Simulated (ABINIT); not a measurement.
Run report: BaZrO3, optical-spectrum calculation (part 1 of 2)

The run: optical-spectrum calculation of BaZrO3 (Pm-3m, 5 atoms in the cell). Method and program: Kohn-Sham DFT of a periodic cell, LDA, PseudoDojo NC SR LDA v0.4.1 standard, no spin polarisation (ABINIT 10.8.3).

The structure derives from an entry of the Crystallography Open Database.

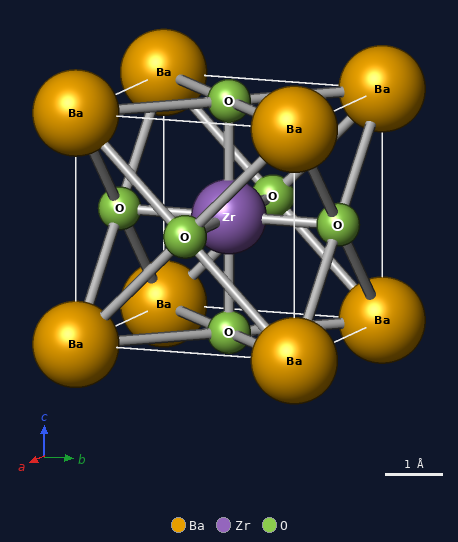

The structure as given in the input (ball-and-stick view of the cell of the calculation, seen slightly off an axis). An atom can appear more than once, as a periodic image.

## Input
```
# Datasets
ndtset 3

# Pseudopotentials
pp_dirpath "./"
pseudos "Ba.upf, Zr.upf, O.upf"

# Structure
acell 3*1.0 Angstrom
rprim
     4.1913400000     0.0000000000     0.0000000000
     0.0000000000     4.1913400000     0.0000000000
     0.0000000000     0.0000000000     4.1913400000
ntypat 3
znucl 56 40 8
natom 5
typat 1 2 3 3 3
xred
            0.0            0.0            0.0
            1/2            1/2            1/2
            1/2            1/2            0.0
            1/2            0.0            1/2
            0.0            1/2            1/2

# Plane-wave basis
ecut 35.0

# k points
ngkpt 8 8 8
nshiftk 1
shiftk 0.5 0.5 0.5
istwfk *1

# Exchange and correlation
ixc 7

# Bands and occupations
occopt 1

# SCF cycle
nstep 80
diemac 6.0

# Output
iomode 3
prteig 0
prtebands 0

# Dataset 1: ground state
nband1 20
tolvrs1 1.0e-12
prtden1 1
prtwf1 0
kptopt1 1

# Dataset 2: empty bands at fixed density
iscf2 -2
getden2 1
nband2 36
nbdbuf2 4
tolwfr2 1.0e-12
nstep2 120
prtden2 0
kptopt2 1

# Dataset 3: wave functions and velocity matrix elements in the full zone
optdriver3 8
wfk_task3 "wfk_optics_fullbz"
getwfk3 2
nband3 32
kptopt3 1
prtevk3 1
inclvkb3 2
```

## File optic.abi
```
&FILES
 ddkfile_1 = 'runo_DS3_1_EVK.nc',
 ddkfile_2 = 'runo_DS3_2_EVK.nc',
 ddkfile_3 = 'runo_DS3_3_EVK.nc',
 wfkfile = 'runo_DS3_WFK.nc'
/
&PARAMETERS
 broadening = 0.003675,
 domega = 0.002,
 maxomega = 0.8,
 scissor = 0.000000,
 tolerance = 0.002
/
&COMPUTATIONS
 num_lin_comp = 1,
 lin_comp = 11,
 num_nonlin_comp = 0
/
```

Launch command:
```bash
abinit run.abi > log 2>&1
optic optic.abi > optic.log 2>&1
```

## Log
```
.Version 10.8.3 of ABINIT
 DATASET    1 : space group Pm -3 m (#221); Bravais cP (primitive cubic)
================================================================================
 Values of the parameters that define the memory need for DATASET  1.
     intxc =       0    ionmov =       0      iscf =       7    lmnmax =       6
     lnmax =       6     mgfft =      45  mpssoang =       3    mqgrid =    3001
     natom =       5  nloc_mem =       1    nspden =       1   nspinor =       1
    nsppol =       1      nsym =      48    n1xccc =    2501    ntypat =       3
    occopt =       1   xclevel =       1
       mpw =        4930          nfft =       91125          nkpt =          20
================================================================================
================================================================================

 DATASET    2 : space group Pm -3 m (#221); Bravais cP (primitive cubic)
================================================================================
 Values of the parameters that define the memory need for DATASET  2.
     intxc =       0    ionmov =       0      iscf =      -2    lmnmax =       6
     lnmax =       6     mgfft =      45  mpssoang =       3    mqgrid =    3001
     natom =       5  nloc_mem =       1    nspden =       1   nspinor =       1
    nsppol =       1      nsym =      48    n1xccc =    2501    ntypat =       3
    occopt =       1   xclevel =       1
       mpw =        4930          nfft =       91125          nkpt =          20
================================================================================
================================================================================

 DATASET    3 : space group Pm -3 m (#221); Bravais cP (primitive cubic)
================================================================================
 Values of the parameters that define the memory need for DATASET  3.
     intxc =       0    ionmov =       0      iscf =       7    lmnmax =       6
     lnmax =       6     mgfft =      45  mpssoang =       3    mqgrid =    3001
     natom =       5  nloc_mem =       1    nspden =       1   nspinor =       1
    nsppol =       1      nsym =      48    n1xccc =    2501    ntypat =       3
    occopt =       1   xclevel =       1
       mpw =        4930          nfft =       91125          nkpt =          20
================================================================================
================================================================================

--------------------------------------------------------------------------------
------------- Echo of variables that govern the present computation ------------
--------------------------------------------------------------------------------
 -outvars: echo values of preprocessed input variables --------
            acell      1.8897261259E+00  1.8897261259E+00  1.8897261259E+00 Bohr
              amu      1.37327000E+02  9.12240000E+01  1.59994000E+01
           diemac      6.00000000E+00
             ecut      3.50000000E+01 Hartree
           getden1          0
           getden2          1
           getden3          0
           getwfk1          0
           getwfk2          0
           getwfk3          2
             iscf1          7
             iscf2         -2
             iscf3          7
              ixc           7
           jdtset        1    2    3
         kptrlatt        8    0    0      0    8    0      0    0    8
          kptrlen      6.33638776E+01
            natom           5
            nband1         20
            nband2         36
            nband3         32
           nbdbuf1          0
           nbdbuf2          4
           nbdbuf3          0
           ndtset           3
            ngfft          45      45      45
             nkpt          20
            nstep1         80
            nstep2        120
            nstep3         80
             nsym          48
           ntypat           3
        optdriver1          0
        optdriver2          0
        optdriver3          8
           prtden1          1
           prtden2          0
           prtden3          1
        prtebands           0
           prteig           0
           prtevk1          0
           prtevk2          0
           prtevk3          1
            prtwf1          0
            prtwf2          1
            prtwf3          1
            rprim      4.1913400000E+00  0.0000000000E+00  0.0000000000E+00
                       0.0000000000E+00  4.1913400000E+00  0.0000000000E+00
                       0.0000000000E+00  0.0000000000E+00  4.1913400000E+00
           shiftk      5.00000000E-01  5.00000000E-01  5.00000000E-01
          spgroup         221
           tolvrs1     1.00000000E-12
           tolvrs2     0.00000000E+00
           tolvrs3     0.00000000E+00
           tolwfr1     0.00000000E+00
           tolwfr2     1.00000000E-12
           tolwfr3     0.00000000E+00
            typat      1  2  3  3  3
         wfk_task1          0
         wfk_task2          0
         wfk_task3          7
           xangst      0.0000000000E+00  0.0000000000E+00  0.0000000000E+00
                       2.0956700000E+00  2.0956700000E+00  2.0956700000E+00
                       2.0956700000E+00  2.0956700000E+00  0.0000000000E+00
                       2.0956700000E+00  0.0000000000E+00  2.0956700000E+00
                       0.0000000000E+00  2.0956700000E+00  2.0956700000E+00
            xcart      0.0000000000E+00  0.0000000000E+00  0.0000000000E+00
                       3.9602423503E+00  3.9602423503E+00  3.9602423503E+00
                       3.9602423503E+00  3.9602423503E+00  0.0000000000E+00
                       3.9602423503E+00  0.0000000000E+00  3.9602423503E+00
                       0.0000000000E+00  3.9602423503E+00  3.9602423503E+00
             xred      0.0000000000E+00  0.0000000000E+00  0.0000000000E+00
                       5.0000000000E-01  5.0000000000E-01  5.0000000000E-01
                       5.0000000000E-01  5.0000000000E-01  0.0000000000E+00
                       5.0000000000E-01  0.0000000000E+00  5.0000000000E-01
                       0.0000000000E+00  5.0000000000E-01  5.0000000000E-01
            znucl       56.00000   40.00000    8.00000

================================================================================

 chkinp: Checking input parameters for consistency, jdtset=   1.

 chkinp: Checking input parameters for consistency, jdtset=   2.

 chkinp: Checking input parameters for consistency, jdtset=   3.

================================================================================
== DATASET  1 ==================================================================

--- !DatasetInfo
iteration_state: {dtset: 1, }
dimensions: {natom: 5, nkpt: 20, mband: 20, nsppol: 1, nspinor: 1, nspden: 1, mpw: 4930, }
cutoff_energies: {ecut:  35.0, pawecutdg:  -1.0, }
electrons: {nelect:   4.00000000E+01, charge:   0.00000000E+00, occopt:   1.00000000E+00, tsmear:   1.00000000E-02, }
meta: {optdriver: 0, ionmov: 0, optcell: 0, iscf: 7, paral_kgb: 0, }
...

 Exchange-correlation functional for the present dataset will be:
  LDA: Perdew-Wang 92 LSD fit to Ceperley-Alder data - ixc=7
  J.P.Perdew and Y.Wang, PRB 45, 13244 (1992)

 Real(R)+Recip(G) space primitive vectors, cartesian coordinates (Bohr,Bohr^-1):
 R(1)=  7.9204847  0.0000000  0.0000000  G(1)=  0.1262549  0.0000000  0.0000000
 R(2)=  0.0000000  7.9204847  0.0000000  G(2)=  0.0000000  0.1262549  0.0000000
 R(3)=  0.0000000  0.0000000  7.9204847  G(3)=  0.0000000  0.0000000  0.1262549
 Unit cell volume ucvol=  4.9688430E+02 bohr^3
 Angles (23,13,12)=  9.00000000E+01  9.00000000E+01  9.00000000E+01 degrees

 getcut: wavevector=  0.0000  0.0000  0.0000  ngfft=  45  45  45
         ecut(hartree)=     35.000   => boxcut(ratio)=   2.08594

--- Pseudopotential description ------------------------------------------------
- pspini: atom type   1  psp file is ./Ba.upf
  56.00000  10.00000  180309                  znucl, zion, pspdat
12 -1012 2 -1 1912                            pspcod,pspxc,lmax,lloc,mmax
     nproj     2     2     2

- pspini: atom type   2  psp file is ./Zr.upf
  40.00000  12.00000  180309                  znucl, zion, pspdat
12 -1012 2 -1 1584                            pspcod,pspxc,lmax,lloc,mmax
     nproj     2     2     2

- pspini: atom type   3  psp file is ./O.upf
   8.00000   6.00000  201201                  znucl, zion, pspdat
12 -1012 2 -1 926                             pspcod,pspxc,lmax,lloc,mmax
     nproj     2     2     1

   2.54614533E+03                                ecore*ucvol(ha*bohr**3)
--------------------------------------------------------------------------------

================================================================================

--- !BeginCycle
iteration_state: {dtset: 1, }
solver: {iscf: 7, nstep: 80, nline: 4, wfoptalg: 0, }
tolerances: {tolvrs: 1.00E-12, }
...

     iter   Etot(hartree)      deltaE(h)  residm     vres2
 ETOT  1  -128.32219386783    -1.283E+02 2.289E-01 6.977E+02
 ETOT  2  -128.44965912204    -1.275E-01 1.384E-02 7.928E+02
 ETOT  3  -128.72327735666    -2.736E-01 1.025E-02 1.190E+02
 ETOT  4  -128.75491781543    -3.164E-02 3.691E-04 2.123E+01
 ETOT  5  -128.75940514263    -4.487E-03 6.313E-05 5.135E+00
 ETOT  6  -128.76093484964    -1.530E-03 6.980E-06 1.149E-02
 ETOT  7  -128.76094100577    -6.156E-06 5.172E-07 1.162E-02
 ETOT  8  -128.76094262487    -1.619E-06 2.291E-08 2.706E-03
 ETOT  9  -128.76094322137    -5.965E-07 9.286E-09 1.108E-04
 ETOT 10  -128.76094323380    -1.244E-08 5.571E-10 9.117E-06
 ETOT 11  -128.76094323585    -2.050E-09 4.200E-11 1.349E-07
 ETOT 12  -128.76094323590    -4.201E-11 1.827E-12 1.237E-08
 ETOT 13  -128.76094323589     4.320E-12 2.812E-13 4.853E-10
 ETOT 14  -128.76094323590    -4.604E-12 1.126E-14 1.888E-11
 ETOT 15  -128.76094323590    -5.514E-12 2.605E-15 1.835E-13

 At SCF step   15       vres2   =  1.83E-13 < tolvrs=  1.00E-12 =>converged.

 Cartesian components of stress tensor (hartree/bohr^3)
  sigma(1 1)=  2.05188981E-04  sigma(3 2)=  0.00000000E+00
  sigma(2 2)=  2.05188981E-04  sigma(3 1)=  0.00000000E+00
  sigma(3 3)=  2.05188981E-04  sigma(2 1)=  0.00000000E+00
```

Cost: the ABINIT run behind this (5 atoms in its input) took 6 min on one thread of Arm Neoverse V1. The host was shared with other jobs, which can slow a run.
